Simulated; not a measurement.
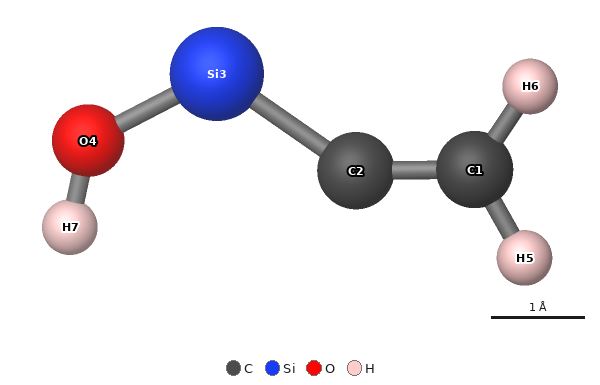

Fig. 1: The structure as given in the input (ball-and-stick view, seen at a tilt; atoms are numbered from 1 in the order of the input). Bond lengths as drawn: C–C 1.29 Å, C–H 1.09 to 1.10 Å, C–Si 1.83 Å, H–O 0.96 Å and O–Si 1.58 Å.

# Single-point calculation of C2H3OSi (charge +1)

System: C2H3OSi, charge +1, SMILES [CH2+]C#[Si]O.
Method: RKS B3LYP-D4/def2-TZVPP.

The geometry is a minimum found at another level. The geometry comes from this level: PBE0-D4/def2-TZVP.

The program's output:
```
Functional definition: B3LYP
  name "B3LYP"
  cite "Stephens, Devlin, Chabalowski & Frisch, J. Phys. Chem. 98, 11623 (1994) doi:10.1021/j100096a001"
  cite "Becke, Phys. Rev. A 38, 3098 (1988) doi:10.1103/PhysRevA.38.3098"
  cite "Lee, Yang & Parr, Phys. Rev. B 37, 785 (1988) doi:10.1103/PhysRevB.37.785"
  cite "Vosko, Wilk & Nusair, Can. J. Phys. 58, 1200 (1980) doi:10.1139/p80-159"
  parameter a0 = 0.2
  parameter ax = 0.72
  parameter ac = 0.81
  exchange = (1 - a0 - ax)*slater_x + ax*b88_x + a0*exact_x
  correlation = (1 - ac)*vwn_rpa_c + ac*lyp_c
979 factors; their error is unknown
mean field evaluation 1: about -12010.5460 eV, gradient 1.1e2 eV
mean field evaluation 2: about -11894.6097 eV, gradient 2.2e2 eV
mean field evaluation 4: about -12028.4589 eV, gradient 6.2e1 eV
mean field evaluation 8: about -12040.1712 eV, gradient 1.2e0 eV
mean field evaluation 16: about -12040.1835 eV, gradient 4.5e-4 eV
mean field -12040.18354980 eV, -442.4685843257 hartree, gradient 8.0e-5 eV, S^2 0.000000; 0 other end points of the search recorded, 0 dependent functions left out
reference -12040.18378244 eV, -442.4685928749 hartree; 18, 18 occupied and 159, 159 virtual orbitals, 979 factors
Total energy: -12040.36574757 eV, -442.4752799703 hartree
```

This output came from the following input.

Input:
```yaml
crystal:
  periodic: [false, false, false]
  atoms:
    - {symbol: C, position_ang: [-0.756184, 1.449978, -0.232953]}
    - {symbol: C, position_ang: [-0.138906, 0.320710, -0.132245]}
    - {symbol: Si, position_ang: [0.288476, -1.046857, 1.007406]}
    - {symbol: O, position_ang: [1.148503, -2.245307, 0.432550]}
    - {symbol: H, position_ang: [-0.750902, 1.962464, -1.201678]}
    - {symbol: H, position_ang: [-1.290843, 1.943175, 0.581239]}
    - {symbol: H, position_ang: [1.499865, -2.384162, -0.454330]}
basis:
  gaussian: {orbitals: def2-TZVPP}
total_charge: 1
hamiltonian: {xc: {name: B3LYP}, dispersion: d4}
```

Launched with:
```bash
dft run in.yaml --threads 2 --pin off --events-out ev --progress --plain --max-ram 4352MiB
```

Results in brief:

| quantity | value |
| --- | --- |
| outcome | converged |
| total energy | −12040.3657 eV |
| mean-field energy | −12040.1838 eV |
| dispersion energy | −0.1820 eV |
| SCF solution under orbital rotations | stable |
| hardware | 2 threads of Arm Neoverse V1, 95 GiB of memory available, shared host |
| wall time | 2.7 s (CPU time 5.2 s) |
| peak memory | 0.33 GiB |
